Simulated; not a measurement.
# Lattice dynamics of MgO (Periclase, Fm-3m), part 2 of 3

How does MgO (Periclase, Fm-3m) vibrate, and is this structure a minimum?

DFT PBEsol, scalar-relativistic, plane waves, PAW.

So far. Step 3 (Relaxing to small forces for the phonons): The forces vanish by symmetry and the pressure is -0.009 GPa, within the tolerances set. The cell now holds 9.35 Å³/atom. The relaxed cell has a = 4.214 Å (conventional setting).

The database entry behind the starting cell differs from later determinations by our own check (about 0.1 % long), so it need not match the best structure at ambient conditions.

**4. Zone-centre response**

The zone centre comes first: it holds the modes that light can see, as far as symmetry allows. The response to a homogeneous field gives the Born charges and the dielectric tensor.

input.yaml

```yaml
crystal:
  lattice:
    - [0.0, 2.1070782909, 2.1070782909]
    - [2.1070782909, 0.0, 2.1070782909]
    - [2.1070782909, 2.1070782909, 0.0]
  atoms:
    - { symbol: Mg, position: [0.0, 0.0, 0.0] }
    - { symbol: O, position: [0.5, 0.5, 0.5] }
kpoints:
  mp_grid: { grid: [8, 8, 8] }
hamiltonian:
  xc: pbesol
scf:
  occupations: { method: fixed }
output:
  eigenvalues: true
phonons:
  method: dfpt
  dielectric: true
  rigid_motions: translations
```

The run is started by

```console
$ dft run input.yaml --threads 4 --pin off --max-ram 7168MiB --backend cpu --events-out ev --progress --plain --runs-dir out
```

Numbers of over 12 decimals in the logs are rounded to 6 here.

What it wrote:

```text
[...]
Crystal: 2 atoms, lattice volume = 18.710 Å³
Basis set: ecut = 420 eV, 339 PW (Γ), exchange–correlation on 40×40×40 points (8 copies of the dense FFT grid, shifted against one another)
Bands: 12, of which v1, the nominal top of the filled ones, is band 8 counted from 1 (7 counted from 0)
Symmetry: 48 space group operations
k-points: 59 of 512 (irreducible under 8 space group operations, time reversal used)
[...]
SCF iter   1: F=—  HF=-2475.880893 eV  |F-HF|=—  |Δ(HF+E_count)|=         —  Δρ=1.46e-2  dr2=3.16e-2  ethr=1.77e-3  ⟨swp⟩=4.7  Hψ=3697  notcnv=0  defer=101
[...]
SCF iter   7: F=-2475.871281 eV  HF=-2475.871281 eV  |F-HF|=1.23e-11  |Δ(HF+E_count)|=  4.63e-10  Δρ=3.66e-7  dr2=1.20e-11  ethr=1.00e-12  ⟨swp⟩=7.8  Hψ=3822  notcnv=0
SCF 1 converged in 7 iterations: F = -2475.871281 eV  dr2 = 1.20e-11
[...]
DFPT response loops at Γ: preconditioner auto → none (the input reference at scf.mixing.eps_inf says where Resta's filter doesn't serve); β = 0.50; Broyden in place of MSR1
── the response to a field inside a basis, on 8×8×8 k-points: an SCF that follows is theirs, and a resumed run solves both again ──
Bands: 9, of which v1, the nominal top of the filled ones, is band 8 counted from 1 (7 counted from 0)
k-points: 60 of 512 (irreducible under 12 space group operations)
[...]
Eigensolver: Dense (60 Hₖ)
SCF iter   1: F=—  HF=-2475.874856 eV  |F-HF|=—  |Δ(HF+E_count)|=         —  Δρ=8.61e-4  dr2=1.98e-5  ethr=1.00e-1
[...]
SCF iter   4: F=-2475.874869 eV  HF=-2475.874869 eV  |F-HF|=7.75e-9  |Δ(HF+E_count)|=   5.27e-7  Δρ=1.24e-5  dr2=7.48e-9  ethr=8.19e-9
SCF 1 converged in 4 iterations: F = -2475.874869 eV  dr2 = 7.48e-9
[...]
SCF converged after 7 iterations
Free energy (F): -2475.871281 eV
[...]
Internal energy: -2475.871281 eV  (E = F + TS)
E sigma→0 (E₀):  -2475.871281 eV
Fermi energy:    7.995113 eV
[...]
--- Band table (eV; the first three rows and the last of 59) ---
  k-point 0: bands = [... 4 lower, -9.1918, 7.9951, 7.9951, 7.9951, 12.6147, 23.6615, 23.6615, 23.6615]
  k-point 1: bands = [... 4 lower, -9.0205, 7.0263, 7.8911, 7.8911, 13.5352, 21.9504, 24.0174, 24.0174]
  k-point 2: bands = [... 4 lower, -8.5759, 5.3069, 7.6526, 7.6526, 14.9713, 20.4090, 24.5097, 24.5097]
  k-point 58: bands = [... 4 lower, -7.5573, 5.0179, 5.0179, 6.2073, 19.4927, 19.4927, 20.0526, 23.3768]
--- Phonons (Γ-DFPT): 2 representative perturbations + reference, on 59 of 512 k-points (Σ response iterations 7) ---
  k mesh reduced under 8 symmetry operations, with k and −k counted as one. Each operation leaves every solved perturbation unchanged. A smaller set is not considered because the run solves the response to a homogeneous field
  ASR residual: 2.107e-4 → 0.000e0 eV/Å²; symmetrization residual: 9.686e-7 eV/Å²
  ASR residual per site (eV/Å²): 1.41e-4 2.11e-4
  Γ frequencies (cm⁻¹): 0.00 0.00 0.00 387.54 387.54 387.54
  ε∞ (high-frequency dielectric tensor):
        3.245997     0.000000    -0.000000
        0.000000     3.245997     0.000000
       -0.000000     0.000000     3.245997
  ε⁰ (static dielectric tensor: ions relaxed, cell fixed):
       10.362284    -0.000000     0.000000
       -0.000000    10.362284     0.000000
        0.000000     0.000000    10.362284
  ε⁰ − ε∞ (ionic part):
        7.116288    -0.000000     0.000000
       -0.000000     7.116288     0.000000
        0.000000     0.000000     7.116288
  softest optical mode at Γ: 387.54 cm⁻¹; the repairs (sum rule, projections) moved no ω² at Γ by more than (1.92 cm⁻¹)²
  Born effective charges Z* (e; rows j = field, columns β = displacement):
    site 0:
         1.98008   -0.00000    0.00000
         0.00000    1.98008    0.00000
         0.00000   -0.00000    1.98008
    site 1:
        -1.98008    0.00000   -0.00000
        -0.00000   -1.98008    0.00000
        -0.00000    0.00000   -1.98008
  Z* charge neutrality: 7.553e-4 e pre-enforcement
  solved inside a basis spanned on kpoints, on 8×8×8 k-points, its susceptibility summed on 12×12×12: ε∞ is read to err by 7.1e-3, Z* by 1.1e-2 e (field_mesh: kpoints solves on kpoints); Z* is corrected for what the basis lacks
  optical modes at Γ without the LO–TO term, one row a degenerate level:
      ω (cm⁻¹)  modes    IR ((D/Å)²/amu)
        387.54      3            28.1262
  optical modes at Γ + LO–TO along q̂ = [1.0000, 0.0000, 0.0000]:
      ω (cm⁻¹)  modes    IR ((D/Å)²/amu)
        387.54      2            18.7508
        692.41      1             9.3754
  optical modes at Γ + LO–TO along q̂ = [0.0000, 1.0000, 0.0000]:
      ω (cm⁻¹)  modes    IR ((D/Å)²/amu)
        387.54      2            18.7508
        692.41      1             9.3754
  optical modes at Γ + LO–TO along q̂ = [0.0000, 0.0000, 1.0000]:
      ω (cm⁻¹)  modes    IR ((D/Å)²/amu)
        387.54      2            18.7508
        692.41      1             9.3754
```

The job ended after 6.3 s (4 threads of Intel Xeon Platinum 8259CL at 2.50GHz (Skylake/Cascade Lake), shared host; peak memory 0.46 GiB; 21 s of CPU time).

The column dr2 measures how far the density is from self-consistency, as an energy; F and HF (Harris–Foulkes) agree once it is small.

Numbers from this step:

```
sum-rule residual before enforcement                    : 2.11e-4 eV/Å²
miss of the charge sum rule                             : 7.55e-4 e
estimated error of the dielectric tensor                : 0.007139
estimated error of the Born charges                     : 0.01102 e
point group                                             : m-3m
highest optical mode at the zone centre (no LO-TO term) : 387.5 cm⁻¹
lowest optical zone-centre mode                         : 387.5 cm⁻¹
mean high-frequency dielectric constant                 : 3.246
largest Born charge (third of the trace)                : 1.980 e
mean static dielectric constant                         : 10.36
top of the zone-centre spectrum with the field          : 692.4 cm⁻¹
```

Without the LO-TO term. Patterns of degenerate modes are one choice out of their space. Modes at Γ, with each element's share of the kinetic energy:

| mode | frequency (cm⁻¹) | symmetry | Mg % | O % |
| --- | --- | --- | --- | --- |
| 1 | 0.0 | acoustic | 60 | 40 |
| 2 | 0.0 | acoustic | 60 | 40 |
| 3 | 0.0 | acoustic | 60 | 40 |
| 4 | 387.5 | T1u | 40 | 60 |
| 5 | 387.5 | T1u | 40 | 60 |
| 6 | 387.5 | T1u | 40 | 60 |

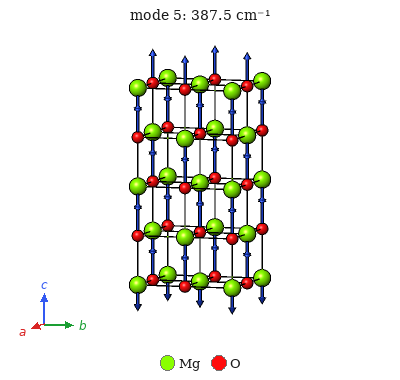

Displacement patterns of mode 5 at Γ; arrows are exaggerated. 1×1×2 conventional cells are drawn. Some periodic images of atoms are drawn too.

Optical modes at the zone centre, without and with the macroscopic field of the longitudinal modes; each column is sorted by frequency, so a row need not hold one and the same mode. Modes with and without the field, by row:

| rank among optical modes | no field (cm⁻¹) | q along (1, 0, 0) (cm⁻¹) |
| --- | --- | --- |
| 1 | 387.5 | 387.5 |
| 2 | 387.5 | 387.5 |
| 3 | 387.5 | 692.4 |

Born charge (rows field, columns displacement) (e), principal values of the symmetric part by kind of site:

| atom | atoms with these values | low | middle | high | mean |
| --- | --- | --- | --- | --- | --- |
| Mg1 | 1 | 1.98 | 1.98 | 1.98 | 1.98 |
| O2 | 1 | -1.98 | -1.98 | -1.98 | -1.98 |

In full for O2:

```
-1.98  0.00  0.00
 0.00 -1.98  0.00
 0.00  0.00 -1.98
```

High-frequency dielectric tensor:

```
3.25 0.00 0.00
0.00 3.25 0.00
0.00 0.00 3.25
```

Static dielectric tensor (ions relaxed, fixed cell):

```
10.36  0.00  0.00
 0.00 10.36  0.00
 0.00  0.00 10.36
```

Transverse modes. Infrared lines, with heights relative to the strongest:

| position (cm⁻¹) | label | relative intensity |
| --- | --- | --- |
| 388 | T1u | 100 |

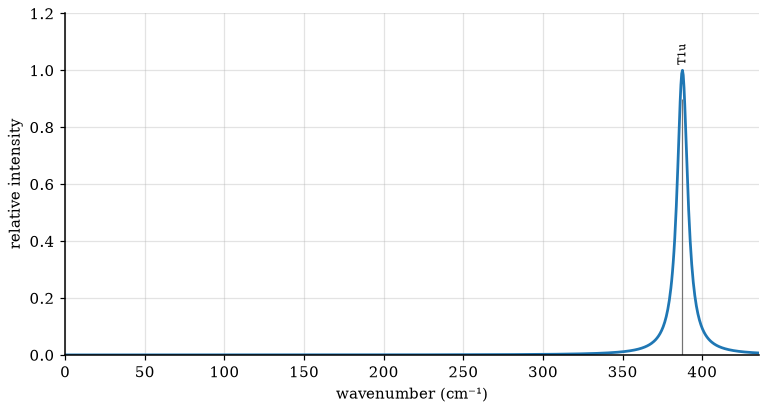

The infrared spectrum, broadened with Lorentzians of width 8 cm⁻¹; bars mark the lines.

Before it was imposed, the acoustic sum rule was missed by 2.1e-4 eV/Å² and the charge sum rule by 7.6e-4 e. Small misses are needed for a sound result but don't prove that mesh and cutoff are converged. The lowest optical mode is real, 388 cm⁻¹.

**5. Phonons on a q mesh**

Stability and thermal properties need the whole zone. Linear response on a 4×4×4 q mesh gives force constants as far as a supercell of that size would, and the tensors from the zone-centre run are typed in so that the long-range dipole term is interpolated apart.

input.yaml, the sections that differ from step 4:

```yaml
phonons:
  method: dfpt
  qmesh: [4, 4, 4]
  temperatures: { t_max: 1000, t_step: 50 }
  qpath:
    path:
      - [[0.0, 0.0, 0.0], [0.5, 0.0, 0.5], [0.625, 0.25, 0.625]]
      - [[0.375, 0.375, 0.75], [0.0, 0.0, 0.0], [0.5, 0.5, 0.5], [0.5, 0.25, 0.75], [0.5, 0.0, 0.5]]
    npoints: 10
  non_analytic_term:
    high_frequency_dielectric_tensor: [[3.246, 0.0, 0.0], [0.0, 3.246, 0.0], [0.0, 0.0, 3.246]]
    born_effective_charges:
      - { species: Mg, tensor: [[1.9801, 0.0, 0.0], [0.0, 1.9801, 0.0], [0.0, 0.0, 1.9801]] }
      - { species: O, tensor: [[-1.9801, 0.0, 0.0], [0.0, -1.9801, 0.0], [0.0, 0.0, -1.9801]] }
    source: "zone-centre run at this cell"
# crystal, kpoints, hamiltonian, scf, output: as in step 4
```

What it wrote:

```text
[...]
Crystal: 2 atoms, lattice volume = 18.710 Å³
Basis set: ecut = 420 eV, 339 PW (Γ), exchange–correlation on 40×40×40 points (8 copies of the dense FFT grid, shifted against one another)
Bands: 12, of which v1, the nominal top of the filled ones, is band 8 counted from 1 (7 counted from 0)
Symmetry: 48 space group operations
k-points: 29 of 512
[...]
SCF iter   1: F=—  HF=-2475.880901 eV  |F-HF|=—  |Δ(HF+E_count)|=         —  Δρ=1.46e-2  dr2=3.16e-2  ethr=1.77e-3  ⟨swp⟩=4.7  Hψ=1817  notcnv=0  defer=51
[...]
SCF iter   8: F=-2475.871281 eV  HF=-2475.871281 eV  |F-HF|=4.55e-13  |Δ(HF+E_count)|=  6.37e-12  Δρ=4.69e-8  dr2=1.61e-13  ethr=1.00e-12  ⟨swp⟩=5.0  Hψ=1267  notcnv=0
SCF 1 converged in 8 iterations: F = -2475.871281 eV  dr2 = 1.61e-13
[...]
NSCF: frozen V_eff on 29 k-points
[...]
DFPT response loops at q = (0, 0, 0) (fractional): preconditioner auto → none (the input reference at scf.mixing.eps_inf says where Resta's filter doesn't serve); β = 0.50; Broyden in place of MSR1
[...]
SCF converged after 8 iterations
Free energy (F): -2475.871281 eV
[...]
Internal energy: -2475.871281 eV  (E = F + TS)
E sigma→0 (E₀):  -2475.871281 eV
Fermi energy:    7.995110 eV
[...]
--- Band table (eV; the first three rows and the last of 29) ---
  k-point 0: bands = [... 4 lower, -9.1918, 7.9951, 7.9951, 7.9951, 12.6147, 23.6615, 23.6615, 23.6615]
  k-point 1: bands = [... 4 lower, -9.0205, 7.0263, 7.8911, 7.8911, 13.5352, 21.9504, 24.0174, 24.0174]
  k-point 2: bands = [... 4 lower, -8.5759, 5.3069, 7.6526, 7.6526, 14.9713, 20.4090, 24.5097, 24.5097]
  k-point 28: bands = [... 4 lower, -7.5573, 5.0179, 5.0179, 6.2073, 19.4927, 19.4927, 20.0526, 23.3768]
--- Phonons (Γ-DFPT): 2 representative perturbations + reference (Σ response iterations 6) ---
  ASR residual: 2.391e-5 → 0.000e0 eV/Å²; symmetrization residual: 7.688e-7 eV/Å²
  ASR residual per site (eV/Å²): 9.66e-6 2.39e-5
  Γ frequencies (cm⁻¹): 0.00 0.00 0.00 387.54 387.54 387.54
--- Phonons (arbitrary-q DFPT): 8 irreducible q on the 4×4×4 mesh ---
  q = [0.0000, 0.0000, 0.0000] (star 1, of the zone-centre solve; hermiticity 2.89e-7, symmetrization 2.60e-12): -0.00 -0.00 -0.00 387.54 387.54 387.54
  q = [0.0000, 0.0000, 0.2500] (star 8, 2 solved perturbations on 288 of 512 k-point pairs; hermiticity 6.16e-8, symmetrization 2.17e-8): 179.36 179.36 320.09 378.46 378.46 660.15
[...]
q = [0.0000, 0.2500, 0.2500] (star 6, 4 solved perturbations in 528 linear systems a pass and spin channel, the states on 164 of 512 k-point pairs; hermiticity 1.47e-7, symmetrization 6.63e-8): 213.32 213.32 319.59 411.40 411.40 606.00
[...]
sum rule: each row above includes the acoustic sum rule's correction from the zone centre's row sums; it moved no ω² by more than (0.64 cm⁻¹)²
  mesh force constants: q→R imaginary residual 1.98e-18; ASR residual 2.391e-5 → 0.000e0 eV/Å²; symmetrization residual 5.329e-15 eV/Å²
  interpolated dispersion: 63 rows × 6 modes
  density of states and harmonic sums: on the 28×28×28 q-mesh, interpolated from the force constants of a 4×4×4 supercell (with the dipole–dipole term of supplied tensors)
  largest difference from the sums on the solved wave vectors: F 7.76e-3 eV, S 1.19e-5 and C_V 3.96e-6 eV/K
  zero-point energy: 0.144456 eV/cell   skipped modes (ω ≤ 0): 3   left out of the sums: 2.28e-5 of the cell's modes: C_V's classical limit lies that fraction below 3 k_B per atom; for a crystal, a wire or a layer, F and S can be off by more, and a phonons.interpolated_qmesh denser along its periods is the remedy for the sampling
```

Run time: 24 s. Hardware: 4 threads; peak memory 0.63 GiB.

Numbers from this step:

```yaml
sum_rule_residual_before_enforcement: 2.39e-5 eV/Å²
lowest_frequency_on_the_path: 0 cm⁻¹
highest_frequency_on_the_path_or_at_a_solved_wavevector: 692.4 cm⁻¹
mean_frequency: 388.4 cm⁻¹
debye_temperature_second_moment: 751 K
logarithmic_mean_frequency: 370.6 cm⁻¹
lowest_mode_on_the_q_mesh_acoustic_modes_at_gamma_apart: 179.4 cm⁻¹
zero_point_energy_per_atom: 72.23 meV
heat_capacity_at_300_k: 18.68 J/(mol atoms K)
vibrational_entropy_at_300_k: 14.09 J/(mol atoms K)
```

Frequencies (cm⁻¹) solved at each irreducible wavevector; negative means imaginary. Frequencies by wavevector, by row:

| q in reciprocal lattice units | star | mode 1 | mode 2 | mode 3 | mode 4 | mode 5 | mode 6 |
| --- | --- | --- | --- | --- | --- | --- | --- |
| 0 0 0 | 1 | 0 | 0 | 0 | 387.5 | 387.5 | 387.5 |
| 0 0 0.25 | 8 | 179.4 | 179.4 | 320.1 | 378.5 | 378.5 | 660.1 |
| 0 0 -0.5 | 4 | 271.3 | 271.3 | 353.2 | 353.2 | 537.4 | 555.9 |
| 0 0.25 0.25 | 6 | 213.3 | 213.3 | 319.6 | 411.4 | 411.4 | 606 |
| 0 0.25 -0.5 | 24 | 275.2 | 322.5 | 401 | 429.3 | 438.1 | 542.5 |
| 0 0.25 -0.25 | 12 | 261.2 | 314.2 | 362.6 | 404.8 | 448.3 | 573.9 |
| 0 -0.5 -0.5 | 3 | 284.4 | 284.4 | 414.9 | 436.6 | 436.6 | 534.5 |
| 0.25 -0.5 -0.25 | 6 | 340.3 | 368.4 | 368.4 | 431.4 | 486.9 | 486.9 |

Interpolated from a 4×4×4 q mesh, with the LO-TO term (at Γ the limit along the path; where Γ stands inside the path, tables give the limit on arrival). The phonon branches at the labelled points (cm⁻¹):

| point | branch 1 | branch 2 | branch 3 | branch 4 | branch 5 | branch 6 |
| --- | --- | --- | --- | --- | --- | --- |
| Γ | 0 | 0 | 0 | 388 | 388 | 692 |
| X | 284 | 284 | 415 | 436 | 436 | 534 |
| U | 290 | 379 | 391 | 406 | 479 | 510 |
| jump to K | 290 | 379 | 391 | 406 | 479 | 510 |
| Γ | 0 | 0 | 0 | 388 | 388 | 692 |
| L | 271 | 271 | 353 | 353 | 537 | 556 |
| W | 340 | 368 | 368 | 431 | 487 | 487 |
| X | 284 | 284 | 415 | 436 | 436 | 534 |

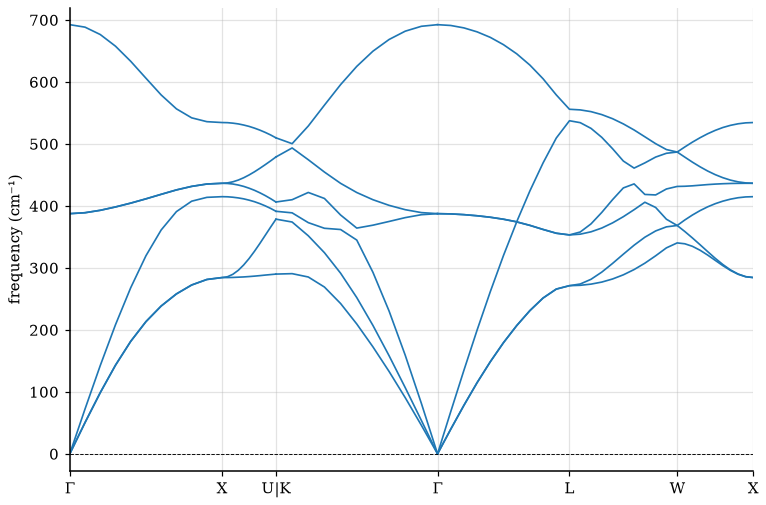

Phonon branches along the path.

(Part 2 of 3 ends here.)

[Logs are printed without paths, hosts, clocks, repeated set-up lines and the standing remarks that a program may print on its own settings, such as how far it seeks lower states.]

[Hosts, paths, dates, database ids (printed as entryN), source tags and the programs' standing remarks are cut or masked in the printed files.]
